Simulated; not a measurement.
# Thermal expansion of Mo

Mo in the cubic space group Im3̄m, a = 3.112 Å. Computed with LDA phonons from the program in the quasi-harmonic approximation.

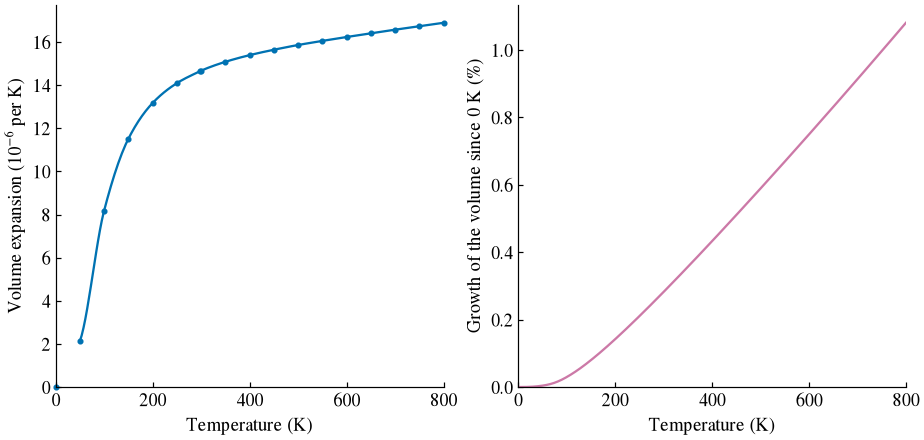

At 300 K the volume grows by 14.7 × 10⁻⁶ per kelvin, which is 4.9 × 10⁻⁶ for a length. From 0 to 800 K the volume grows by 1.08 % in all. These are quasi-harmonic values: phonons at several volumes, no other anharmonic effects.

The run (DFPT phonons and thermal expansion, LDA, Mo, 1 atom, k-mesh 20×20×20, cutoff 487.2 eV, q-mesh 4×4×4) took 6 min on 8 threads of Arm Neoverse V2, shared host.
